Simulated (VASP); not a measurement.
# CsAu: the relaxed cell at several levels, part 2 of 3

Aim: relax CsAu at several levels and hold each cell against experiment. The start is a cell from a database of measured crystal structures.

VASP 6.6.1, plane waves and PAW; the level of theory is named at each step.

So far. Step 2 (Relaxation with PBEsol): It ends with forces that vanish by symmetry and a pressure of 0.00 GPa. The volume lies -6.5 % from that of the database's start, which holds the thermal and zero-point expansion of its experiment. The conventional cell has a = 4.164 Å.

## 3. Relaxation with LDA

This step: LDA; plane waves and PAW (Cs_sv, Au) (VASP 6.6.1).

LDA, the lowest rung, knows the local density alone.

Contents of INCAR:

```
SYSTEM = CsAu
PREC = Accurate
ENCUT = 520
EDIFF = 1E-06
NELM = 100
ISMEAR = -1
SIGMA = 0.05
LREAL = .FALSE.
ALGO = Normal
GGA = CA
NBANDS = 16
LASPH = .TRUE.
LORBIT = 11
LWAVE = .FALSE.
LCHARG = .FALSE.
KPAR = 2
IBRION = 2
NSW = 60
ISIF = 3
EDIFFG = -0.01
```

Contents of POSCAR:

```
CsAu
1.0
    4.2580000000      0.0000000000      0.0000000000
    0.0000000000      4.2580000000      0.0000000000
    0.0000000000      0.0000000000      4.2580000000
Cs Au
1 1
Direct
    0.5000000000      0.5000000000      0.5000000000
    0.0000000000      0.0000000000      0.0000000000
```

Contents of KPOINTS:

```
Automatic mesh
0
Gamma
5 5 5
0 0 0
```

The projector-augmented-wave data sets are Cs_sv and Au (PBE family, release 64).

Command:

```bash
$ mpirun -np 2 vasp_std
```

Log:

```text
[banner, memory and clock lines left out]
running    2 mpi-ranks, on    1 nodes
 distrk:  each k-point on    1 cores,    2 groups
 distr:  one band on    1 cores,    1 groups

 POSCAR found type information on POSCAR CsAu
 POSCAR found :  2 types and       2 ions
 [... a notice as in an earlier step ...]

 LDA part: xc-table for (Slater(with rela. corr.)+CA(PZ))
 , standard interpolation
 POSCAR, INCAR and KPOINTS ok, starting setup
 FFT: planning ... GRIDC
 FFT: planning ... GRID_SOFT
 FFT: planning ... GRID
 WAVECAR not read
 entering main loop
       N       E                     dE             d eps       ncg     rms          rms(c)
DAV:   1     0.108958070621E+03    0.10896E+03   -0.89164E+03   328   0.107E+03
DAV:   2    -0.722760524686E+00   -0.10968E+03   -0.10265E+03   416   0.201E+02
DAV:   3    -0.596350581137E+01   -0.52407E+01   -0.52314E+01   392   0.463E+01
DAV:   4    -0.600213969831E+01   -0.38634E-01   -0.38632E-01   392   0.432E+00
DAV:   5    -0.600247306213E+01   -0.33336E-03   -0.33336E-03   400   0.390E-01    0.313E+00
DAV:   6    -0.583639765275E+01    0.16608E+00   -0.51405E-01   336   0.489E+00    0.818E-01
DAV:   7    -0.580742787121E+01    0.28970E-01   -0.24133E-02   360   0.946E-01    0.455E-01
DAV:   8    -0.579809586479E+01    0.93320E-02   -0.19331E-02   384   0.882E-01    0.186E-01
DAV:   9    -0.579806876194E+01    0.27103E-04   -0.12234E-03   360   0.197E-01    0.259E-02
DAV:  10    -0.579807341778E+01   -0.46558E-05   -0.15993E-05   416   0.270E-02    0.100E-02
DAV:  11    -0.579807423960E+01   -0.82182E-06   -0.43793E-06   368   0.119E-02
   1 F= -.57980742E+01 E0= -.57980742E+01  d E =-.579807E+01
 curvature:   0.00 expect dE= 0.000E+00 dE for cont linesearch  0.000E+00
 trial: gam= 0.00000 g(F)=  0.000E+00 g(S)=  0.756E-01 ort = 0.000E+00 (trialstep = 0.100E+01)
 search vector abs. value=  0.756E-01
 bond charge predicted
       N       E                     dE             d eps       ncg     rms          rms(c)
DAV:   1    -0.720305933509E+01   -0.14050E+01   -0.21275E+01   320   0.341E+01    0.657E+00
DAV:   2    -0.595852744973E+01    0.12445E+01   -0.60519E+00   320   0.160E+01    0.188E+00
DAV:   3    -0.588013857239E+01    0.78389E-01   -0.17624E-01   336   0.298E+00    0.830E-01
DAV:   4    -0.585863817573E+01    0.21500E-01   -0.85440E-02   336   0.139E+00    0.225E-01
DAV:   5    -0.585853336436E+01    0.10481E-03   -0.45955E-03   320   0.481E-01    0.160E-01
DAV:   6    -0.585861169949E+01   -0.78335E-04   -0.55291E-04   344   0.144E-01    0.348E-02
DAV:   7    -0.585861247639E+01   -0.77690E-06   -0.74117E-05   360   0.628E-02    0.117E-02
DAV:   8    -0.585861137754E+01    0.10988E-05   -0.39295E-06   336   0.157E-02    0.116E-03
DAV:   9    -0.585861139006E+01   -0.12513E-07   -0.68658E-08   160   0.189E-03
   2 F= -.58586114E+01 E0= -.58586114E+01  d E =-.605372E-01
[...]
3 F= -.58798510E+01 E0= -.58798510E+01  d E =-.817768E-01
 curvature:  -1.00 expect dE=-0.469E-03 dE for cont linesearch -0.469E-03
 ZBRENT: extrapolating
 opt :   1.9609  next Energy=    -5.880256 (dE=-0.822E-01)
 bond charge predicted
       N       E                     dE             d eps       ncg     rms          rms(c)
DAV:   1    -0.590502085871E+01   -0.25169E-01   -0.40447E-01   320   0.478E+00    0.932E-01
DAV:   2    -0.588190036175E+01    0.23120E-01   -0.84038E-02   320   0.203E+00    0.270E-01
DAV:   3    -0.588059909627E+01    0.13013E-02   -0.24968E-03   328   0.303E-01    0.156E-01
DAV:   4    -0.588023807803E+01    0.36102E-03   -0.13328E-03   328   0.173E-01    0.372E-02
DAV:   5    -0.588024429850E+01   -0.62205E-05   -0.10365E-04   328   0.774E-02    0.211E-02
DAV:   6    -0.588023911294E+01    0.51856E-05   -0.14703E-05   336   0.285E-02    0.583E-03
DAV:   7    -0.588023885071E+01    0.26223E-06   -0.50224E-06   352   0.144E-02
   4 F= -.58802389E+01 E0= -.58802389E+01  d E =-.821646E-01
 curvature:  -0.86 expect dE=-0.426E-05 dE for cont linesearch -0.426E-05
 trial: gam= 0.00000 g(F)=  0.776E-67 g(S)=  0.495E-05 ort =-0.612E-03 (trialstep = 0.119E+01)
 search vector abs. value=  0.495E-05
 reached required accuracy - stopping structural energy minimisation
```

Run time: 22 s. Hardware: 2 MPI ranks of AMD EPYC 7R43, shared host; peak memory 0.25 GiB.

OUTCAR, selected parts (step 3):

```text
The static configuration has the point symmetry O_h .

 Found     10 irreducible k-points:

   NELECT =      20.0000    total number of electrons

 E-fermi :   2.9367

 k-point     1 :       0.0000    0.0000    0.0000
  band No.  band energies     occupation
    ...
      6      -0.3057      2.00000
      7      -0.3057      2.00000
      8       0.2869      2.00000
      9       0.2869      2.00000
     10       0.2869      2.00000
     11       6.6433      0.00000
     12       6.6433      0.00000
     13       9.7837      0.00000
     14       9.7837      0.00000
     15       9.7837      0.00000
    ...

 k-point     2 :       0.2000    0.0000    0.0000
  band No.  band energies     occupation
    ...
      6      -0.0927      2.00000
      7      -0.0672      2.00000
      8       0.3040      2.00000
      9       0.3146      2.00000
     10       0.3146      2.00000
     11       6.2831      0.00000
     12       6.5779      0.00000
     13       8.4759      0.00000
     14       8.4759      0.00000
     15       9.0765      0.00000
    ...

  Total        0.0082704      0.0082704      0.0082704      0.0000000      0.0000000     -0.0000000
  in kB        0.1991470      0.1991470      0.1991470      0.0000000      0.0000000     -0.0000000
  external PRESSURE =       0.1991470 kB  Pullay stress =       0.0000000 kB

  energy-cutoff  :      520.00
  volume of cell :       66.54
      direct lattice vectors                 reciprocal lattice vectors
     4.052174167 -0.000000000 -0.000000000     0.246781100  0.000000000  0.000000000
    -0.000000000  4.052174167 -0.000000000     0.000000000  0.246781100 -0.000000000
    -0.000000000  0.000000000  4.052174167     0.000000000  0.000000000  0.246781100

 POSITION                                       TOTAL-FORCE (eV/Angst)
 -----------------------------------------------------------------------------------
      2.02609      2.02609      2.02609        -0.000000      0.000000      0.000000
      0.00000      0.00000      0.00000         0.000000     -0.000000      0.000000
 -----------------------------------------------------------------------------------
    total drift:                                0.000000      0.000000     -0.000000

  FREE ENERGIE OF THE ION-ELECTRON SYSTEM (eV)
  ---------------------------------------------------
  free  energy   TOTEN  =        -5.8802388507 eV

  energy  without entropy=       -5.8802388506  energy(sigma->0) =       -5.88023885

 total charge
# of ion       s       p       d       tot
------------------------------------------
    1        1.891   4.618   0.073   6.583
    2        0.833   0.031   8.791   9.655
--------------------------------------------------
tot          2.725   4.649   8.864  16.238

[... 8 parts as in an earlier step ...]

[... 5 further parts left out ...]
```

CONTCAR:

```
CsAu
   1.00000000000000
     4.0521741668796105   -0.0000000000000000   -0.0000000000000000
    -0.0000000000000000    4.0521741668796114   -0.0000000000000000
    -0.0000000000000000    0.0000000000000000    4.0521741668796114
  Cs              Au
     1     1
Direct
     0.5000000000000000    0.5000000000000000    0.5000000000000000
     0.0000000000000000    0.0000000000000000    0.0000000000000000
```

The PAW data sets were made with PBE, though LDA sets exist; this is a small mismatch. After so large a change of volume the plane waves of the start cell no longer fit, so the final stress carries a basis-set error.

Relaxation path:

| step | energy less that of the first step (eV) | largest force (eV/Å) | pressure (GPa) | volume (Å³) |
| --- | --- | --- | --- | --- |
| 1 | 0.0000 | 0.0000 | -2.12 | 77.20 |
| 2 | -0.0605 | 0.0000 | -1.28 | 71.63 |
| 3 | -0.0818 | 0.0000 | -0.19 | 67.24 |
| 4 | -0.0822 | 0.0000 | 0.02 | 66.54 |

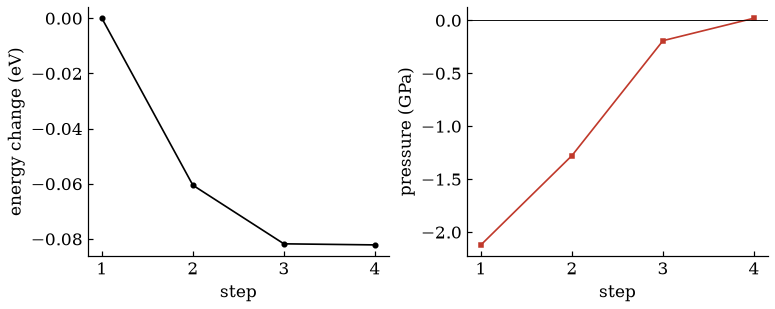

Energy and pressure along the relaxation.

| conventional cell, symmetrised | before | after | change |
| --- | --- | --- | --- |
| a (Å) | 4.258 | 4.052 | -4.8 % |
| b (Å) | 4.258 | 4.052 | -4.8 % |
| c (Å) | 4.258 | 4.052 | -4.8 % |
| volume (Å³/atom) | 38.60 | 33.27 | -13.8 % |

The relaxed structure:

```xyz
2
Lattice="4.0522 0.0000 0.0000 0.0000 4.0522 0.0000 0.0000 0.0000 4.0522" Properties=species:S:1:pos:R:3 pbc="T T T"
Cs    2.0261    2.0261    2.0261
Au    0.0000    0.0000    0.0000
```

This step gave:

```
free energy (TOTEN)            : -5.880 eV
Fermi energy                   : 2.937 eV
pressure                       : 0.01991 GPa
gap on the k-mesh              : 2.199 eV
least direct gap on the k-mesh : 2.404 eV
```

It ends at 33.27 Å³/atom, -13.8 % from the start, with 0.02 GPa left. The conventional cell has a = 4.052 Å. That is far more than a functional's usual error.

## 4. Relaxation with PBE

This step: PBE; plane waves and PAW (Cs_sv, Au) (VASP 6.6.1).

PBE, the usual starting point, adds the gradient of the density.

INCAR: that of step 3 with these lines changed.

```diff
@@ -9,3 +9,3 @@
 ALGO = Normal
-GGA = CA
+GGA = PE
 NBANDS = 16
```

POSCAR is that of step 3.

KPOINTS is that of step 3.

Command:

```bash
$ mpirun -np 2 vasp_std
```

Log:

```text
[banner, memory and clock lines left out]
running    2 mpi-ranks, on    1 nodes
[...]
LDA part: xc-table for (Slater+PW92), standard interpolation
 POSCAR, INCAR and KPOINTS ok, starting setup
[...]
entering main loop
       N       E                     dE             d eps       ncg     rms          rms(c)
DAV:   1     0.111331485336E+03    0.11133E+03   -0.89485E+03   328   0.107E+03
DAV:   2     0.488226099920E+00   -0.11084E+03   -0.10386E+03   416   0.202E+02
DAV:   3    -0.475157428466E+01   -0.52398E+01   -0.52312E+01   384   0.464E+01
DAV:   4    -0.479078115378E+01   -0.39207E-01   -0.39204E-01   392   0.442E+00
[...]
DAV:  10    -0.470046731706E+01   -0.84973E-05   -0.16953E-05   384   0.279E-02    0.103E-02
DAV:  11    -0.470047290104E+01   -0.55840E-05   -0.93981E-06   368   0.210E-02    0.143E-03
DAV:  12    -0.470047329772E+01   -0.39667E-06   -0.33767E-07   264   0.365E-03
   1 F= -.47004733E+01 E0= -.47004733E+01  d E =-.470047E+01
[... from here on, the cycles between the ionic steps are left out ...]
   2 F= -.47131667E+01 E0= -.47131667E+01  d E =-.126934E-01
   3 F= -.47185669E+01 E0= -.47185669E+01  d E =-.180936E-01
   4 F= -.47188520E+01 E0= -.47188520E+01  d E =-.183787E-01
[...]
reached required accuracy - stopping structural energy minimisation
```

Run time: 31 s. Hardware: 2 MPI ranks; peak memory 0.3 GiB; 59 s of CPU time.

Parts of OUTCAR (step 4):

```text
  Total       -0.0067789     -0.0067789     -0.0067789      0.0000000      0.0000000      0.0000000
  in kB       -0.1297868     -0.1297868     -0.1297868      0.0000000      0.0000000      0.0000000
  external PRESSURE =      -0.1297868 kB  Pullay stress =       0.0000000 kB

 POSITION                                       TOTAL-FORCE (eV/Angst)
 -----------------------------------------------------------------------------------
      2.18700      2.18700      2.18700        -0.000000      0.000000      0.000000
      0.00000      0.00000      0.00000         0.000000     -0.000000      0.000000
 -----------------------------------------------------------------------------------
    total drift:                                0.000000      0.000000     -0.000000

  FREE ENERGIE OF THE ION-ELECTRON SYSTEM (eV)
  ---------------------------------------------------
  free  energy   TOTEN  =        -4.7188519803 eV

  energy  without entropy=       -4.7188519801  energy(sigma->0) =       -4.71885198

[... 2 parts as in an earlier step ...]

[... 2 further parts left out ...]
[key lines of the parts left out:]
E-fermi :   2.0233
```

Step by step:

| step | energy less that of the first step (eV) | largest force (eV/Å) | pressure (GPa) | volume (Å³) |
| --- | --- | --- | --- | --- |
| 1 | 0.0000 | 0.0000 | 1.00 | 77.20 |
| 2 | -0.0127 | 0.0000 | 0.52 | 79.91 |
| 3 | -0.0181 | 0.0000 | -0.10 | 84.48 |
| 4 | -0.0184 | 0.0000 | -0.01 | 83.68 |

| conventional cell, symmetrised | before | after | change |
| --- | --- | --- | --- |
| a (Å) | 4.258 | 4.374 | +2.7 % |
| b (Å) | 4.258 | 4.374 | +2.7 % |
| c (Å) | 4.258 | 4.374 | +2.7 % |
| volume (Å³/atom) | 38.60 | 41.84 | +8.4 % |

The relaxed structure:

```cif
data_structure
_symmetry_space_group_name_H-M 'P 1'
_symmetry_Int_Tables_number 1
_cell_length_a 4.3740
_cell_length_b 4.3740
_cell_length_c 4.3740
_cell_angle_alpha 90.000
_cell_angle_beta 90.000
_cell_angle_gamma 90.000
_cell_volume 83.68
loop_
_atom_site_label
_atom_site_type_symbol
_atom_site_fract_x
_atom_site_fract_y
_atom_site_fract_z
_atom_site_occupancy
Cs1 Cs 0.50000 0.50000 0.50000 1
Au2 Au 0.00000 0.00000 0.00000 1
```

It ends at 41.84 Å³/atom, +8.4 % from the start, with -0.01 GPa left. The conventional cell has a = 4.374 Å.

## 5. Relaxation with r2SCAN

This step: r2SCAN; plane waves and PAW (Cs_sv, Au) (VASP 6.6.1).

r2SCAN adds the kinetic-energy density, costs more than a GGA and is run with LASPH.

INCAR: that of step 4 with these lines changed.

```diff
@@ -9,5 +9,5 @@
 ALGO = Normal
-GGA = PE
+METAGGA = R2SCAN
+LASPH = .TRUE.
 NBANDS = 16
-LASPH = .TRUE.
 LORBIT = 11
```

POSCAR is that of step 4.

KPOINTS is that of step 4.

Command:

```bash
$ mpirun -np 2 vasp_std
```

Log:

```text
[banner, memory and clock lines left out]
running    2 mpi-ranks, on    1 nodes
[...]
[... a notice as in an earlier step ...]

 LDA part: xc-table for (None), standard interpolation
 POSCAR, INCAR and KPOINTS ok, starting setup
[...]
entering main loop
       N       E                     dE             d eps       ncg     rms          rms(c)
DAV:   1     0.356334356380E+02    0.35633E+02   -0.91185E+03   328   0.109E+03
DAV:   2    -0.770497231896E+02   -0.11268E+03   -0.10548E+03   400   0.206E+02
DAV:   3    -0.824130863918E+02   -0.53634E+01   -0.53521E+01   400   0.476E+01
DAV:   4    -0.824527108272E+02   -0.39624E-01   -0.39622E-01   400   0.439E+00
[...]
DAV:  11    -0.763444804005E+02    0.14745E-02   -0.69685E-03   344   0.538E-01    0.241E-02
DAV:  12    -0.763445000768E+02   -0.19676E-04   -0.13344E-04   344   0.638E-02    0.530E-03
DAV:  13    -0.763445002445E+02   -0.16767E-06   -0.32900E-06   368   0.142E-02
   1 F= -.76344500E+02 E0= -.76344500E+02  d E =-.763445E+02
[...]
DAV:   6    -0.763450746278E+02    0.45501E-05   -0.79057E-06   352   0.194E-02    0.323E-03
DAV:   7    -0.763450751822E+02   -0.55442E-06   -0.70608E-07   176   0.560E-03
   2 F= -.76345075E+02 E0= -.76345075E+02  d E =-.574938E-03
 trial-energy change:   -0.000575  1 .order   -0.000699   -0.001061   -0.000338
 step:   1.4670(harm=  1.4670)  dis= 0.00000  next Energy=   -76.345278 (dE=-0.778E-03)
[...]
N       E                     dE             d eps       ncg     rms          rms(c)
DAV:   1    -0.763482711522E+02   -0.31965E-02   -0.60169E-02   320   0.184E+00    0.375E-01
DAV:   2    -0.763453383766E+02    0.29328E-02   -0.10588E-02   320   0.691E-01    0.104E-01
DAV:   3    -0.763452180267E+02    0.12035E-03   -0.37004E-04   344   0.123E-01    0.744E-02
DAV:   4    -0.763451647645E+02    0.53262E-04   -0.17107E-04   344   0.661E-02    0.982E-03
DAV:   5    -0.763451614924E+02    0.32720E-05   -0.16758E-05   336   0.295E-02    0.103E-02
DAV:   6    -0.763451596079E+02    0.18846E-05   -0.20175E-06   264   0.978E-03    0.167E-03
DAV:   7    -0.763451599491E+02   -0.34126E-06   -0.24812E-07   160   0.314E-03
   3 F= -.76345160E+02 E0= -.76345160E+02  d E =-.659705E-03
[...]
reached required accuracy - stopping structural energy minimisation
```

Wall time 83 s (2 MPI ranks); peak memory 0.3 GiB; 2.7 min of CPU time.

(Part 2 of 3 ends here.)

[Lines on the potential files, build, host, timing and source positions are cut from VASP's logs without a mark.]

[Logs are printed without paths, hosts, clocks, repeated set-up lines and the standing remarks that a program may print on its own settings, such as how far it seeks lower states.]

[Hosts, paths, dates, database ids (printed as entryN), source tags and the programs' standing remarks are cut or masked in the printed files.]

[A measured line is paired with the nearest computed mode of its activity, which favours agreement.]

[In band tables of VASP the shares of atoms and orbitals are scaled to a sum of 1 inside the atoms' spheres.]
